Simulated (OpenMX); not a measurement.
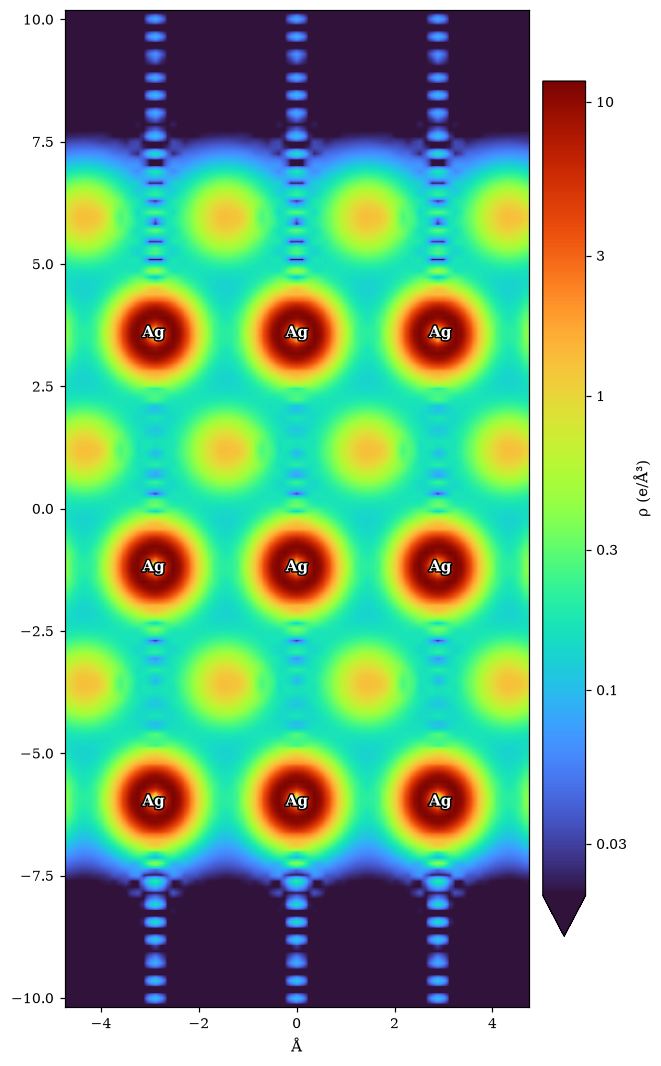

The picture shows: Ag (slab). Valence electron density on the (010) plane of the calculation cell, a cut from vacuum to vacuum.

Computed with Kohn-Sham DFT of a periodic cell, PBE, OpenMX 2013 PBE set (OpenMX 3.8.5).

Core electrons are replaced by pseudopotentials, and the valence fields are smoothed inside the atomic spheres.

Q: What do the fields say about this system?

A: The plane passes through Ag nuclei. Atoms just off the plane (Ag, 0.8 Å away) can leave unmarked features too. Ag–Ag (2.93 Å): ρ at the midpoint is about 0.21 e/Å³. The density dies away to nearly zero in the vacuum.

Cost: the PBE single point behind this (6 atoms in its input) took 3.8 min of wall time on one thread of AMD EPYC 9R45 (Zen 5). Command: `openmx Ag.dat -nt 1 > Ag.std`. The host was shared with other jobs.
